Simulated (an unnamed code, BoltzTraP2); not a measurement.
## ZnO (zincite): band edges, effective masses and transport

Wanted: the gap, valleys, effective masses and constant-relaxation-time transport of ZnO (zincite).

Main program and level: unnamed code; DFT LDA, scalar-relativistic, plane waves, PAW.

**What experiment says.**

For ZnO, wurtzite (bulk crystal), “Band structure of ZnO from resonant x-ray emission spectroscopy” (2008, arxiv:0805.4641) quotes earlier work: band gap (fundamental direct gap at Gamma, experimental literature value) 3.4 eV [Rounded literature value quoted in passing for comparison with theory; sample, method and …].

Report form: the programs' logs are mostly left out.

## (1) Set-up

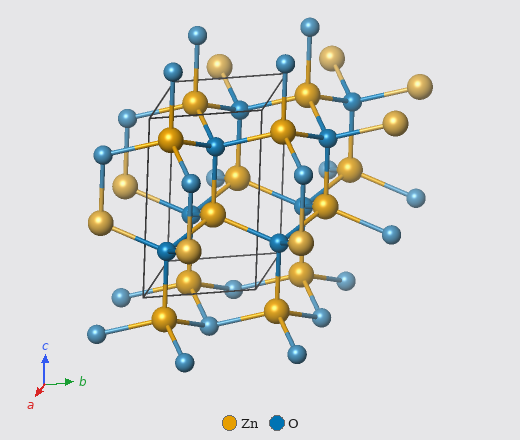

The starting structure, seen slightly off an axis (zinc orange, oxygen blue). 2×2×1 cells are drawn. Some periodic images of atoms are drawn too.

## (2) A first look on a coarse mesh

A cheap first run: it tells metal from semiconductor and sets the mesh and the occupations of what follows.

input.yaml

```yaml
crystal:
  lattice:
    - [3.249308, 0.0, 0.0]
    - [-1.624654, 2.813983, 0.0]
    - [0.0, 0.0, 5.205709]
  atoms:
    - { symbol: Zn, position: [0.333333, 0.666667, 0.5] }
    - { symbol: Zn, position: [0.666667, 0.333333, 0.0] }
    - { symbol: O, position: [0.666667, 0.333333, 0.37901] }
    - { symbol: O, position: [0.333333, 0.666667, 0.87901] }
kpoints:
  mp_grid: { grid: [6, 6, 4] }
hamiltonian:
  xc: lda
scf:
  occupations: { method: gaussian, width: 0.05 }
output:
  forces: true
  stress: true
  eigenvalues: true
```

On the command line:

```bash
$ dft run input.yaml --threads 4 --pin off --max-ram 9216MiB --backend cpu --events-out ev --progress --plain --runs-dir out
```

Wall time 0.65 s (4 threads of Arm Neoverse V2, shared host); peak memory 0.32 GiB; 1.9 s of CPU time.

A gap read on the k-mesh alone can miss the band edges.

Numbers from this step:

* free energy: -7603.8835 eV
* pressure: -7.077 GPa
* energy per atom: -1900.9709 eV
* volume per atom: 11.90 Å³
* VBM k: 0, 0, 0
* CBM k: 0, 0, 0
* gap on the ground-state mesh: 0.7338 eV
* direct gap on the ground-state mesh: 0.7338 eV

Force by atom:

| atom | x (eV/Å) | y (eV/Å) | z (eV/Å) | size |
| --- | --- | --- | --- | --- |
| Zn1 | 0.0000 | 0.0000 | -0.0514 | 0.0514 |
| Zn2 | 0.0000 | 0.0000 | -0.0514 | 0.0514 |
| O3 | 0.0000 | 0.0000 | 0.0513 | 0.0513 |
| O4 | 0.0000 | 0.0000 | 0.0513 | 0.0513 |

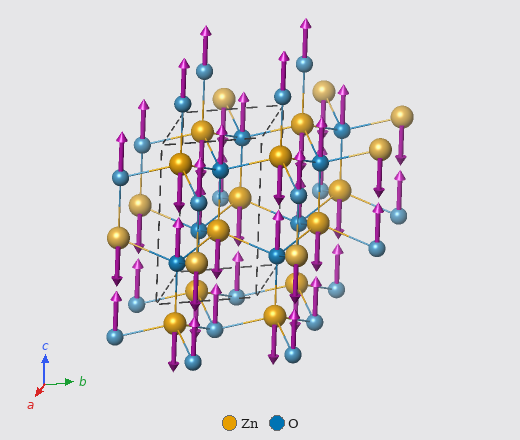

Force as arrows, the longest 0.0514 eV/Å. 2×2×1 cells are drawn. Some periodic images of atoms are drawn too.

The cell starts stretched (-7.1 GPa), and the mesh shows a gap of 0.73 eV.

## (3) Run at the given cell

The cell keeps its given size, so that the results do not carry the functional's error in volume. The ions relax in it.

input.yaml, the sections that differ from step 2:

```yaml
kpoints:
  mp_grid: { grid: [9, 9, 6] }
scf:
  occupations: { method: gaussian, width: 0.02 }
output:
  forces: true
  stress: true
  eigenvalues: true
  populations: true
  write_density: true
  write_potential: true
  elf: true
  volumetric_format: npy
relax:
  adjacent_minimum: "off"
  f_tol: 0.001
  max_steps: 60
# crystal, hamiltonian: as in step 2
```

Elapsed: 5.2 s, on 4 threads; peak memory 0.4 GiB; 19 s of CPU time.

Hardly anything moved in the relaxation; the energy changed by under 0.2 meV an atom.

This step gave:

```yaml
free_energy: -7603.8862 eV
pressure: -7.084 GPa
energy_per_atom: -1900.9716 eV
gap_on_the_ground_state_mesh: 0.7347 eV
direct_gap_on_the_ground_state_mesh: 0.7347 eV
```

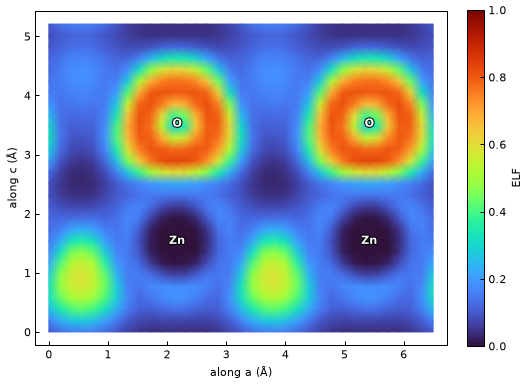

ELF in the ac plane at fractional y = 0.333, with atoms of Zn and O within 0.2 Å of it. It is the smooth field of the valence electrons, not physical close to the nuclei. The map starts off the cell's origin, so that atoms lie inside it.

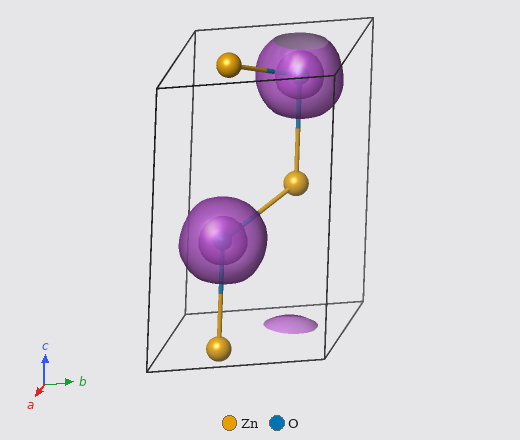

Surface of ELF = 0.75.

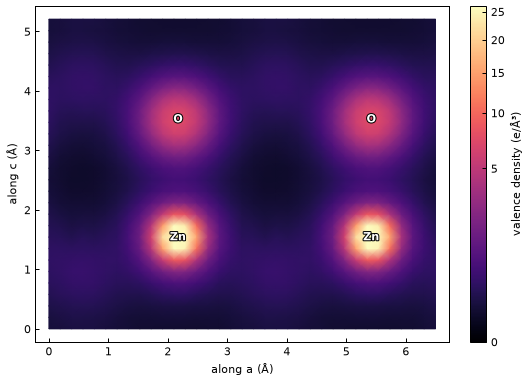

Valence density in the ac plane at fractional y = 0.333, with atoms of Zn and O within 0.2 Å of it. It is the smooth field of the valence electrons, not physical close to the nuclei. The map starts off the cell's origin, so that atoms lie inside it. The colour scale is stretched toward low values.

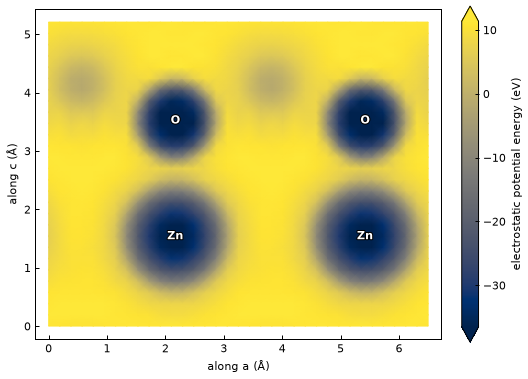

Electrostatic potential energy in the ac plane at fractional y = 0.333, with atoms of Zn and O within 0.2 Å of it. With pseudopotentials it is smooth inside the atoms' cores, unlike the true potential. The map starts off the cell's origin, so that atoms lie inside it.

## (4) Band mesh and path

A mesh of 24×24×12 points at fixed density shows where the extrema lie and feeds the interpolation.

input.yaml

```yaml
crystal:
  lattice:
    - [3.2493078425, 0.0, 0.0]
    - [-1.6246539213, 2.8139831364, 0.0]
    - [0.0, 0.0, 5.205709]
  atoms:
    - { symbol: Zn, position: [0.3333333333, 0.6666666667, 0.4991668338] }
    - { symbol: Zn, position: [0.6666666667, 0.3333333333, -0.0008331662] }
    - { symbol: O, position: [0.6666666667, 0.3333333333, 0.3798431662] }
    - { symbol: O, position: [0.3333333333, 0.6666666667, 0.8798431662] }
kpoints:
  mp_grid: { grid: [9, 9, 6] }
  band_path:
    path:
      - [[0.0, 0.0, 0.0], [0.5, 0.0, 0.0], [0.33333333, 0.33333333, 0.0], [0.0, 0.0, 0.0], [0.0, 0.0, 0.5], [0.5, 0.0, 0.5], [0.33333333, 0.33333333, 0.5], [0.0, 0.0, 0.5]]
      - [[0.5, 0.0, 0.5], [0.5, 0.0, 0.0]]
      - [[0.33333333, 0.33333333, 0.5], [0.33333333, 0.33333333, 0.0]]
    npoints: 8
hamiltonian:
  xc: lda
scf:
  occupations: { method: gaussian, width: 0.01 }
  n_extra_bands: 10
output:
  eigenvalues: true
  boltztrap: { nscf_kmesh: [24, 24, 12] }
checkpoint:
  read: start.run
  write: ck
  compress: false
  write_wavefunctions: false
  write_every: 100000
```

Wall time 10 s (4 threads); peak memory 0.49 GiB.

Electronic bands along the path, in eV, zero at the Fermi level of the run; v1 is the highest filled band, c1 the lowest empty one:

| point | v4 | v3 | v2 | v1 | c1 | c2 |
| --- | --- | --- | --- | --- | --- | --- |
| Γ | -1.17 | -0.45 | -0.37 | -0.37 | 0.37 | 4.71 |
| M | -3.23 | -2.66 | -1.66 | -1.22 | 5.30 | 6.35 |
| K | -3.94 | -2.30 | -2.30 | -2.13 | 7.19 | 7.19 |
| Γ | -1.17 | -0.45 | -0.37 | -0.37 | 0.37 | 4.71 |
| A | -0.77 | -0.77 | -0.77 | -0.77 | 3.02 | 3.02 |
| L | -1.90 | -1.90 | -1.73 | -1.73 | 5.22 | 5.22 |
| H | -3.11 | -3.11 | -1.60 | -1.60 | 7.50 | 7.50 |
| A | -0.77 | -0.77 | -0.77 | -0.77 | 3.02 | 3.02 |
| jump to L | -1.90 | -1.90 | -1.73 | -1.73 | 5.22 | 5.22 |
| M | -3.23 | -2.66 | -1.66 | -1.22 | 5.30 | 6.35 |
| jump to H | -3.11 | -3.11 | -1.60 | -1.60 | 7.50 | 7.50 |
| K | -3.94 | -2.30 | -2.30 | -2.13 | 7.19 | 7.19 |

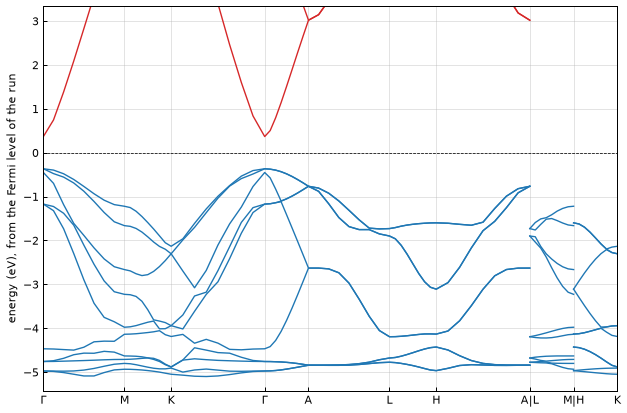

Electronic bands along the path; lines of filled and empty bands in two colours.

The path shows a direct gap of 0.73 eV (valence top at Γ, conduction bottom at Γ).

## (5) Effective masses

Central differences along 13 directions give the curvature at each extremum. Two step lengths are used, which the caption names.

input.yaml, the sections that differ from step 4:

```yaml
kpoints:
  mp_grid: { grid: [9, 9, 6] }
output:
  eigenvalues: true
  eigenstates:
    kpoints:
      - [0.0, 0.0, 0.0]
      - [0.004137147, -0.002068574, 0.0]
      - [0.0, 0.003582875, 0.0]
      - [0.0, 0.0, 0.006628115]
      - [0.002925405, 0.001070772, 0.0]
      - [0.002925405, -0.003996177, 0.0]
      - [0.002925405, -0.001462702, 0.004686785]
      - [0.002925405, -0.001462702, -0.004686785]
      [... 98 more points cut here ...]
# crystal, hamiltonian, scf, checkpoint: as in step 4
```

It took 3.4 s on 4 threads; peak memory 0.38 GiB; 13 s of CPU time.

Numbers from this step:

```
gap                             : 0.7347 eV
least direct gap at the extrema : 0.7347 eV
```

Principal masses from central differences at 0.008 and 0.03 1/Å; none where several bands meet, where no mass tensor could be fitted or where the gap at the point is too small for a parabola. Band extrema:

| band | point | k1 | k2 | k3 | valleys in the zone | degeneracy | E - E_VBM (eV) | direct gap there (eV) | m1 (m_e) | m2 (m_e) | m3 (m_e) | DOS mass of one valley (m_e) | conductivity mass (m_e) | non-parabolicity (1/eV) |
| --- | --- | --- | --- | --- | --- | --- | --- | --- | --- | --- | --- | --- | --- | --- |
| conduction | Γ | 0 | 0 | 0 | 1 | 1 | 0.7347 | 0.7347 | 0.135 | 0.135 | 0.139 | 0.136 | 0.136 | - |
| valence | Γ | 0 | 0 | 0 | 1 | 2 | 0 | 0.7347 | - | - | - | - | - | - |

Cartesian directions of the cell. Directional masses, by row:

| band | point | branch from the edge | offset from the edge (eV) | m along 100 (m_e) | m along 010 (m_e) | m along 001 (m_e) | m along 110 (m_e) | m along 101 (m_e) | m along 011 (m_e) | m along 111 (m_e) |
| --- | --- | --- | --- | --- | --- | --- | --- | --- | --- | --- |
| conduction | Γ | 1 | 0 | 0.135 | 0.135 | 0.139 | 0.135 | 0.137 | 0.137 | 0.136 |
| valence | Γ | 1 | 0 | 2.08 | 2.05 | 2.88 | 2.05 | 2.38 | 2.38 | 2.1 |
| valence | Γ | 2 | 0 | 0.149 | 0.149 | 2.88 | 0.149 | 0.285 | 0.285 | 0.218 |
| valence | Γ | 3 | 0.0842 | 2.1 | 2.1 | 0.151 | 2.1 | 0.283 | 0.283 | 0.4 |

The band alignment (eV, zero at the valence-band maximum):

|  | energy (eV) |
| --- | --- |
| conduction Γ | 0.73 |
| valence Γ | 0.00 |
| valence Γ | 0.00 |
| valence Γ | -0.08 |

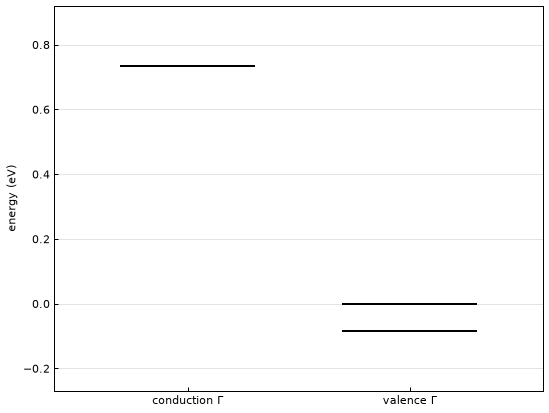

Band alignment.

The refined gap is 0.735 eV, within a few meV of the value on the ground-state mesh.

[end of part 1 of 2]

[Launcher and loader lines and one remark on files are left out of these logs.]

[Logs are printed without paths, hosts, clocks, repeated set-up lines and the standing remarks that a program may print on its own settings, such as how far it seeks lower states.]

[Hosts, paths, dates, database ids (printed as entryN), source tags and the programs' standing remarks are cut or masked in the printed files.]
